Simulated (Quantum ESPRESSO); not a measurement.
# Energy along a hop: V_O in Sr₂SnO₄

An O vacancy in Sr₂SnO₄ (Cmce), in a supercell of 56 atoms with charge +2. A path for an O atom between two relaxed sites was found by the nudged elastic band method with five images, the highest of which climbs to the saddle (PBEsol, Quantum ESPRESSO). Points are images; the line only guides the eye.

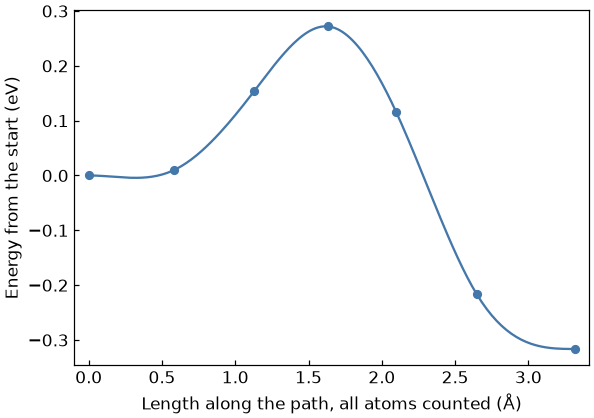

The barrier is 0.27 eV forwards and 0.59 eV back; the end lies 0.32 eV below the start. With an assumed attempt frequency of 10¹³ per second, that means about 1.9 × 10¹¹ hops per second at 800 K. Charged cells stand in a uniform background. The host's structure is taken as given; whether Sr₂SnO₄ has it at room conditions isn't tested.

Unless a measurement is named, the values are calculated.

The run (Quantum ESPRESSO's neb.x, nudged elastic band, PBEsol, Sr16Sn8O31, 55 atoms, charge +2, cutoff 544.2 eV) took 50 min on 16 MPI ranks of Arm Neoverse N1, shared host.

[This study's Quantum ESPRESSO runs used version 7.5.]
